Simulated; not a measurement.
# Geometry relaxation, with input and output: Ti47NbO8 (part 1 of 3)

Ti47NbO8 (defect cell, 56 atoms in the cell), computed with DFT PBE, scalar-relativistic, plane waves, PAW, spin-polarised.

The structure derives from an entry of the Crystallography Open Database.

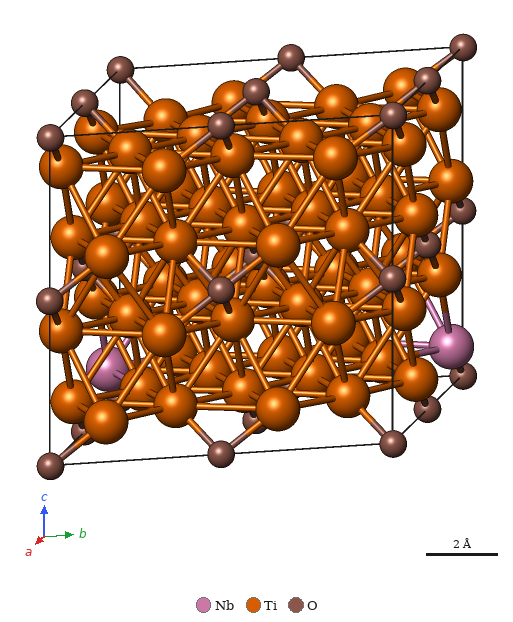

Fig. 1: The input geometry (ball-and-stick view of the cell of the calculation, seen slightly off an axis). Near neighbours in the crystal (not all of them lie inside the picture): Nb has 1 O at 1.95 Å and 12 Ti at 2.82 to 3.03 Å; Ti has 1 O at 2.08 to 2.12 Å and 12 Ti at 2.84 to 2.99 Å; Ti has 1 Nb at 2.82 to 3.03 Å, 1 O at 2.05 to 2.11 Å and 11 Ti at 2.84 to 3.03 Å; O has 1 Nb at 1.95 Å and 5 Ti at 2.05 to 2.12 Å; O has 6 Ti at 2.05 to 2.11 Å.

Key numbers

- outcome: converged
- electrons treated: 625
- free energy: −126600.5382 eV
- Fermi energy: 13.548 eV
- net moment of the cell: 0.00 μB
- integrated absolute moment: 0.00 μB
- final volume: 864.24 Å³
- largest force (length of the vector) at the end: 0.017 eV/Å
- hardware: 8 threads of Arm Neoverse N1, 98 GiB of memory available, shared host
- wall time: 30 min (CPU time 3.8 h)
- peak memory: 11 GiB

Notes

Warnings of the run: some starting moments were not kept. The k-point mesh is coarse for a cell of this size, so the results may not be converged.

Input file
```yaml
crystal:
  lattice:
    - [10.26, 0.0, 0.0]
    - [-5.13, 8.885421, 0.0]
    - [0.0, 0.0, 9.48]
  atoms:
    - { symbol: Nb, position: [0.1593702997, 2.8849e-05, 0.1197871825], spin: 0.5 }
    - { symbol: Ti, position: [0.1665, 0.0, 0.625] }
    - { symbol: Ti, position: [0.1665, 0.5, 0.125] }
    - { symbol: Ti, position: [0.1665, 0.5, 0.625] }
    - { symbol: Ti, position: [0.6665, 0.0, 0.125] }
    - { symbol: Ti, position: [0.6665, 0.0, 0.625] }
    - { symbol: Ti, position: [0.6665, 0.5, 0.125] }
    - { symbol: Ti, position: [0.6665, 0.5, 0.625] }
    - { symbol: Ti, position: [-0.0006806027, 0.1638471191, 0.1213775346], spin: 0.5 }
    - { symbol: Ti, position: [0.0, 0.1665, 0.625] }
    - { symbol: Ti, position: [0.0028307797, 0.6661722266, 0.1274874327], spin: 0.5 }
    - { symbol: Ti, position: [0.0, 0.6665, 0.625] }
    - { symbol: Ti, position: [0.499014139, 0.167104403, 0.1185033042], spin: 0.5 }
    - { symbol: Ti, position: [0.5, 0.1665, 0.625] }
    - { symbol: Ti, position: [0.5, 0.6665, 0.125] }
    - { symbol: Ti, position: [0.5, 0.6665, 0.625] }
    - { symbol: Ti, position: [0.3355032353, 0.3353867935, 0.1258219117], spin: 0.5 }
    - { symbol: Ti, position: [0.3335, 0.3335, 0.625] }
    - { symbol: Ti, position: [0.3362221642, 0.8364652811, 0.1233723367], spin: 0.5 }
    - { symbol: Ti, position: [0.3335, 0.8335, 0.625] }
    - { symbol: Ti, position: [0.8335, 0.3335, 0.125] }
    - { symbol: Ti, position: [0.8335, 0.3335, 0.625] }
    - { symbol: Ti, position: [0.833456891, 0.8357304432, 0.120872596], spin: 0.5 }
    - { symbol: Ti, position: [0.8335, 0.8335, 0.625] }
    - { symbol: Ti, position: [0.0, 0.3335, 0.375] }
    - { symbol: Ti, position: [0.0, 0.3335, 0.875] }
    - { symbol: Ti, position: [-0.0055472853, 0.8263845421, 0.3757984495], spin: 0.5 }
    - { symbol: Ti, position: [0.0003840076, 0.8336364185, 0.8795412778], spin: 0.5 }
    - { symbol: Ti, position: [0.5, 0.3335, 0.375] }
    - { symbol: Ti, position: [0.5, 0.3335, 0.875] }
    - { symbol: Ti, position: [0.5, 0.8335, 0.375] }
    - { symbol: Ti, position: [0.5, 0.8335, 0.875] }
    - { symbol: Ti, position: [0.3301001942, -0.0005852236, 0.3735722431], spin: 0.5 }
    - { symbol: Ti, position: [0.3344483441, 0.0002376719, 0.8775799309], spin: 0.5 }
    - { symbol: Ti, position: [0.3335, 0.5, 0.375] }
    - { symbol: Ti, position: [0.3335, 0.5, 0.875] }
    - { symbol: Ti, position: [0.8335, 0.0, 0.375] }
    - { symbol: Ti, position: [0.8335, 0.0, 0.875] }
    - { symbol: Ti, position: [0.8335, 0.5, 0.375] }
    - { symbol: Ti, position: [0.8335, 0.5, 0.875] }
    - { symbol: Ti, position: [0.1662586941, 0.1675012998, 0.3736614653], spin: 0.5 }
    - { symbol: Ti, position: [0.1696725858, 0.169096372, 0.8664579219], spin: 0.5 }
    - { symbol: Ti, position: [0.1665, 0.6665, 0.375] }
    - { symbol: Ti, position: [0.1665, 0.6665, 0.875] }
    - { symbol: Ti, position: [0.6665, 0.1665, 0.375] }
    - { symbol: Ti, position: [0.6665, 0.1665, 0.875] }
    - { symbol: Ti, position: [0.6665, 0.6665, 0.375] }
    - { symbol: Ti, position: [0.6665, 0.6665, 0.875] }
    - { symbol: O, position: [0.0073646748, 0.0037759321, -0.0012980637], spin: 0.5 }
    - { symbol: O, position: [0.0, 0.0, 0.5] }
    - { symbol: O, position: [0.0, 0.5, 0.0] }
    - { symbol: O, position: [0.0, 0.5, 0.5] }
    - { symbol: O, position: [0.5, 0.0, 0.0] }
    - { symbol: O, position: [0.5, 0.0, 0.5] }
    - { symbol: O, position: [0.5, 0.5, 0.0] }
    - { symbol: O, position: [0.5, 0.5, 0.5] }
magnetization:
  spin_polarized: true
basis:
  ecutwfc: 420
  fft_grid_basis: typed
kpoints:
  mp_grid: { grid: [3, 3, 1] }
hamiltonian:
  xc: pbe
  pseudopotentials: { kind: paw }
scf:
  occupations: { method: gaussian, width: 0.05 }
output:
  forces: true
  stress: false
  eigenvalues: false
  bader: false
  write_density: false
  volumetric_format: npy
  populations: true
relax:
  adjacent_minimum: "off"
  max_steps: 30
  f_tol: 0.05
```

Run as:
```bash
dft run input.yaml --threads 8 --pin off --max-ram 16384MiB --backend cpu --events-out ev --progress --plain --runs-dir out
```

The program's output
```
settings of this run that can trade accuracy for cost: output.eigenvalues: false. Do not mix this run's numbers with those of runs without the same settings; the input reference describes each key
Engine: dft, aarch64-unknown-linux-gnu
Pseudopotentials: kind: paw
Pseudopotential: Nb, paw, valence charge 13, recommended cutoff 420 eV (normal), Nb.paw
Pseudopotential: Ti, paw, valence charge 12, recommended cutoff 420 eV (normal), Ti.paw
Pseudopotential: O, paw, valence charge 6, recommended cutoff 420 eV (normal), O.paw
Functional definition: PBE
  parameter kappa = 0.804
  parameter beta = 0.06672455060314922
  exchange = pbe_x(kappa = kappa, mu = beta*pi^2/3)
  correlation = pbe_c(beta = beta)
Crystal: 56 atoms, lattice volume = 864.239 Å³
Basis set: ecut = 420 eV, 16855 PW (Γ), exchange–correlation on 144×144×128 points (8 copies of the dense FFT grid, shifted against one another)
Bands: 380, of which v1, the nominal top of the filled ones, is band 313 counted from 1 (312 counted from 0)
Symmetry: 1 space group operations
Space group: P1 (ITA 1), of the structure as read, at distance tolerance 9.5e-5 Å
Magnetic group: BNS 1.1 (UNI 1), of the structure as read, at distance tolerance 9.5e-5 Å
k-points: 5 of 9 (time reversal used)
Non-local potential: Nb, projectors of the file, l = 0: 3, l = 1: 2, l = 2: 2, l = 3: 1
Non-local potential: Ti, projectors of the file, l = 0: 3, l = 1: 2, l = 2: 3, l = 3: 1
Non-local potential: O, projectors of the file, l = 0: 2, l = 1: 2, l = 2: 1
PAW form: soft (Blöchl's): semilocal exchange-correlation on the pseudo side does not see the compensation charge
PAW one-centre angular grid: Nb, 590 points (default); XC on 64 Gauss nodes
PAW one-centre angular grid: Ti, 590 points (default); XC on 64 Gauss nodes
PAW one-centre angular grid: O, 110 points (default); XC on 64 Gauss nodes
Initial density: superposition of atomic densities (chi_scale 0.1, normalization cell, long waves kept (reshape's long-wave potential 0.05 eV rms))
Starting moments: Σ|m| = 7 μB on 14 of 56 sites
Initial wavefunctions: pseudopotential atomic-orbital guess
Functional: x = pbe(κ = 0.804, μ = 0.2195149727645171), c = pbe(β = 0.06672455060314922)
SCF iter   1: F=—  HF=-126628.608485 eV  |F-HF|=—  |Δ(HF+E_count)|=         —  Δρ=5.52e-2 (↑5.52e-2 ↓5.02e-2)  dr2=1.71e2  dr2_m=6.07e-1  M=3.043 μB ∫|m|=4.479 μB  β_m=0.30  ethr=3.10e-3  ⟨swp⟩=7.6  Hψ=16153  notcnv=0
Mixer restart at iter 1: flushing history
preconditioner: auto → Kerker (q_TF=auto, 2.585 Å⁻¹)  [metal: Δε(μ)=0.019 eV  Ē_g=4.150 eV  σ=0.050 eV  W_gap=0.21  n_scr=252 (ndim 8)  ℏωp=19.6 eV  f_vac=0.000  D(μ)=42.85/eV (n_scr^D=392)]
spin=Collinear: Kerker preconditioning applied to the charge; magnetization (m = ρ↑ − ρ↓) channel mixes plain (no charge-response kernel on spin).
SCF iter   2: F=—  HF=-126606.762292 eV  |F-HF|=—  |Δ(HF+E_count)|=    2.18e1  Δρ=2.43e-2 (↑2.43e-2 ↓2.05e-2)  dr2=4.61e1  dr2_m=3.60e-1  M=2.481 μB ∫|m|=4.188 μB  β_m=0.40  ethr=3.10e-3  ⟨swp⟩=3.2  Hψ=6587  notcnv=0  defer=496
SCF iter   3: F=—  HF=-126600.625597 eV  |F-HF|=—  |Δ(HF+E_count)|=    6.14e0  Δρ=1.17e-2 (↑1.17e-2 ↓1.15e-2)  dr2=1.12e1  dr2_m=1.28e-1  M=1.789 μB ∫|m|=3.616 μB  β_m=0.58  ethr=3.10e-3  ⟨swp⟩=2.3  Hψ=5786  notcnv=0  defer=491
SCF iter   4: F=—  HF=-126599.663969 eV  |F-HF|=—  |Δ(HF+E_count)|=   9.62e-1  Δρ=7.46e-3 (↑6.82e-3 ↓7.46e-3)  dr2=4.15e0  dr2_m=1.61e-2  M=1.021 μB ∫|m|=2.549 μB  β_m=0.57  ethr=1.80e-3  ⟨swp⟩=2.3  Hψ=5721  notcnv=0  defer=501
SCF iter   5: F=—  HF=-126599.524110 eV  |F-HF|=—  |Δ(HF+E_count)|=   1.40e-1  Δρ=5.73e-3 (↑5.53e-3 ↓5.73e-3)  dr2=2.93e0  dr2_m=9.35e-3  M=0.782 μB ∫|m|=2.122 μB  β_m=0.52  ethr=6.64e-4  ⟨swp⟩=2.2  Hψ=5174  notcnv=0  defer=511
SCF iter   6: F=—  HF=-126599.349707 eV  |F-HF|=—  |Δ(HF+E_count)|=   1.74e-1  Δρ=2.81e-3 (↑2.81e-3 ↓2.41e-3)  dr2=4.19e-1  dr2_m=5.10e-3  M=0.724 μB ∫|m|=1.801 μB  β_m=0.51  ethr=4.70e-4  ⟨swp⟩=2.3  Hψ=5544  notcnv=0  defer=522
SCF iter   7: F=—  HF=-126599.353308 eV  |F-HF|=—  |Δ(HF+E_count)|=         —  Δρ=1.88e-3 (↑1.88e-3 ↓1.52e-3)  dr2=1.35e-1  dr2_m=7.27e-3  M=0.445 μB ∫|m|=1.291 μB  β_m=0.51  ethr=6.70e-5  ⟨swp⟩=2.0  Hψ=5158  notcnv=0  defer=522
SCF iter   8: F=—  HF=-126599.368493 eV  |F-HF|=—  |Δ(HF+E_count)|=   1.52e-2  Δρ=1.24e-3 (↑1.24e-3 ↓1.19e-3)  dr2=8.23e-2  dr2_m=3.32e-3  M=0.384 μB ∫|m|=1.086 μB  β_m=0.47  ethr=2.16e-5  ⟨swp⟩=2.1  Hψ=5278  notcnv=0  defer=519
SCF iter   9: F=—  HF=-126599.367378 eV  |F-HF|=—  |Δ(HF+E_count)|=   1.12e-3  Δρ=6.90e-4 (↑6.90e-4 ↓5.28e-4)  dr2=7.14e-3  dr2_m=2.23e-3  M=0.351 μB ∫|m|=0.988 μB  β_m=0.71  ethr=1.32e-5  ⟨swp⟩=2.0  Hψ=4266  notcnv=0  defer=519
SCF iter  10: F=—  HF=-126599.371760 eV  |F-HF|=—  |Δ(HF+E_count)|=   4.38e-3  Δρ=6.45e-4 (↑6.41e-4 ↓6.45e-4)  dr2=2.63e-2  dr2_m=8.38e-4  M=0.268 μB ∫|m|=0.773 μB  β_m=0.71  ethr=1.14e-6  ⟨swp⟩=2.0  Hψ=4985  notcnv=0  defer=519
SCF iter  11: F=—  HF=-126599.370951 eV  |F-HF|=—  |Δ(HF+E_count)|=   8.09e-4  Δρ=2.48e-4 (↑2.28e-4 ↓2.48e-4)  dr2=7.27e-4  dr2_m=3.62e-4  M=0.227 μB ∫|m|=0.664 μB  β_m=0.80  ethr=1.14e-6  ⟨swp⟩=2.0  Hψ=4801  notcnv=0  defer=519
SCF iter  12: F=—  HF=-126599.371333 eV  |F-HF|=—  |Δ(HF+E_count)|=   3.82e-4  Δρ=2.20e-4 (↑1.74e-4 ↓2.20e-4)  dr2=2.21e-3  dr2_m=1.02e-4  M=0.173 μB ∫|m|=0.555 μB  β_m=0.80  ethr=1.16e-7  ⟨swp⟩=3.0  Hψ=8076  notcnv=0  defer=519
SCF iter  13: F=—  HF=-126599.371358 eV  |F-HF|=—  |Δ(HF+E_count)|=   2.45e-5  Δρ=1.29e-4 (↑1.29e-4 ↓1.16e-4)  dr2=7.42e-4  dr2_m=4.13e-5  M=0.148 μB ∫|m|=0.512 μB  β_m=0.74  ethr=1.16e-7  ⟨swp⟩=2.0  Hψ=4919  notcnv=0  defer=519
SCF iter  14: F=—  HF=-126599.371387 eV  |F-HF|=—  |Δ(HF+E_count)|=   2.95e-5  Δρ=7.52e-5 (↑7.30e-5 ↓7.52e-5)  dr2=2.03e-4  dr2_m=2.05e-5  M=0.128 μB ∫|m|=0.482 μB  β_m=0.73  ethr=1.16e-7  ⟨swp⟩=2.0  Hψ=5013  notcnv=0  defer=519
SCF iter  15: F=—  HF=-126599.371434 eV  |F-HF|=—  |Δ(HF+E_count)|=   4.71e-5  Δρ=8.31e-5 (↑8.31e-5 ↓6.80e-5)  dr2=3.86e-4  dr2_m=1.08e-5  M=0.112 μB ∫|m|=0.462 μB  β_m=0.59  ethr=3.25e-8  ⟨swp⟩=2.0  Hψ=4971  notcnv=0  defer=519
SCF iter  16: F=—  HF=-126599.371427 eV  |F-HF|=—  |Δ(HF+E_count)|=   7.23e-6  Δρ=3.37e-5 (↑3.37e-5 ↓2.89e-5)  dr2=1.10e-5  dr2_m=6.86e-6  M=0.101 μB ∫|m|=0.452 μB  β_m=0.80  ethr=3.25e-8  ⟨swp⟩=2.0  Hψ=4726  notcnv=0  defer=519
SCF iter  17: F=—  HF=-126599.371443 eV  |F-HF|=—  |Δ(HF+E_count)|=   1.63e-5  Δρ=3.34e-5 (↑3.34e-5 ↓2.76e-5)  dr2=3.65e-5  dr2_m=3.82e-6  M=0.086 μB ∫|m|=0.434 μB  β_m=0.80  ethr=1.76e-9  ⟨swp⟩=2.0  Hψ=6470  notcnv=0  defer=519
SCF iter  18: F=—  HF=-126599.371452 eV  |F-HF|=—  |Δ(HF+E_count)|=   8.24e-6  Δρ=2.83e-5 (↑2.19e-5 ↓2.83e-5)  dr2=2.81e-5  dr2_m=2.22e-6  M=0.073 μB ∫|m|=0.422 μB  β_m=0.76  ethr=1.76e-9  ⟨swp⟩=1.0  Hψ=10315  notcnv=0
SCF iter  19: F=—  HF=-126599.371456 eV  |F-HF|=—  |Δ(HF+E_count)|=   4.43e-6  Δρ=2.03e-5 (↑1.86e-5 ↓2.03e-5)  dr2=1.33e-5  dr2_m=1.67e-6  M=0.066 μB ∫|m|=0.409 μB  β_m=0.83  ethr=1.76e-9  ⟨swp⟩=3.0  Hψ=7849  notcnv=0
SCF iter  20: F=—  HF=-126599.371463 eV  |F-HF|=—  |Δ(HF+E_count)|=   6.71e-6  Δρ=2.30e-5 (↑2.30e-5 ↓2.21e-5)  dr2=2.83e-5  dr2_m=1.33e-6  M=0.056 μB ∫|m|=0.391 μB  β_m=0.75  ethr=1.76e-9  ⟨swp⟩=3.0  Hψ=8098  notcnv=0
SCF iter  21: F=—  HF=-126599.371468 eV  |F-HF|=—  |Δ(HF+E_count)|=   5.04e-6  Δρ=1.62e-5 (↑1.61e-5 ↓1.62e-5)  dr2=7.20e-6  dr2_m=1.18e-6  M=0.048 μB ∫|m|=0.367 μB  β_m=0.81  ethr=1.76e-9  ⟨swp⟩=3.0  Hψ=7754  notcnv=0
SCF iter  22: F=—  HF=-126599.371474 eV  |F-HF|=—  |Δ(HF+E_count)|=   6.30e-6  Δρ=1.78e-5 (↑1.78e-5 ↓1.60e-5)  dr2=1.10e-5  dr2_m=1.09e-6  M=0.039 μB ∫|m|=0.338 μB  β_m=0.88  ethr=1.15e-9  ⟨swp⟩=3.0  Hψ=8097  notcnv=0
SCF iter  23: F=—  HF=-126599.371481 eV  |F-HF|=—  |Δ(HF+E_count)|=   6.66e-6  Δρ=2.23e-5 (↑1.65e-5 ↓2.23e-5)  dr2=1.92e-5  dr2_m=1.00e-6  M=0.031 μB ∫|m|=0.304 μB  β_m=0.84  ethr=1.15e-9  ⟨swp⟩=3.0  Hψ=7839  notcnv=0
SCF iter  24: F=—  HF=-126599.371488 eV  |F-HF|=—  |Δ(HF+E_count)|=   7.37e-6  Δρ=2.64e-5 (↑2.60e-5 ↓2.64e-5)  dr2=5.43e-5  dr2_m=7.63e-7  M=0.025 μB ∫|m|=0.270 μB  β_m=0.28  ethr=1.15e-9  ⟨swp⟩=3.0  Hψ=8181  notcnv=0  recentre
SCF iter  25: F=—  HF=-126599.371487 eV  |F-HF|=—  |Δ(HF+E_count)|=   1.12e-6  Δρ=1.47e-5 (↑9.61e-6 ↓1.47e-5)  dr2=9.71e-6  dr2_m=4.92e-7  M=0.029 μB ∫|m|=0.263 μB  β_m=0.57  ethr=1.15e-9  ⟨swp⟩=3.0  Hψ=8089  notcnv=0
SCF iter  26: F=—  HF=-126599.371492 eV  |F-HF|=—  |Δ(HF+E_count)|=   4.81e-6  Δρ=1.04e-5 (↑8.54e-6 ↓1.04e-5)  dr2=3.74e-6  dr2_m=4.75e-7  M=0.018 μB ∫|m|=0.220 μB  β_m=0.78  ethr=1.15e-9  ⟨swp⟩=3.0  Hψ=8073  notcnv=0
SCF iter  27: F=-126599.371495 eV  HF=-126599.371496 eV  |F-HF|=1.18e-6  |Δ(HF+E_count)|=   4.41e-6  Δρ=8.60e-6 (↑6.84e-6 ↓8.60e-6)  dr2=1.52e-6  dr2_m=3.20e-7  M=0.010 μB ∫|m|=0.172 μB  ethr=5.98e-10  ⟨swp⟩=3.0  Hψ=8074  notcnv=0
SCF 1 converged in 27 iterations: F = -126599.371495 eV  dr2 = 1.52e-6
  greatest PAW one-centre occupation: 0.999 electrons in one spin orbital (limit 2), on the Ti atom at site 33 (counted from 0), in its partial waves of l = 0
relax step   1: F+E_penalty+E_count = -126599.37149493 eV  Δ(F+E_penalty+E_count) = +0.000e0 eV  max|allowed force component| = 2.547e0 eV/Å  Δτ_max = 0.0000 Å  (27 SCF iters, dr2 threshold 6.25e-5 eV, accepted)
Initial density: handed on by an earlier stage of this run
Starting moments: Σ|m| = 7 μB on 14 of 56 sites; this step starts from the density that it was given
Initial wavefunctions: those handed on with the density
iter 1 solved again at ethr=1.30e-3 eV; its pass at ethr=3.10e-3 eV (dr2=8.13e0 eV) is discarded
```
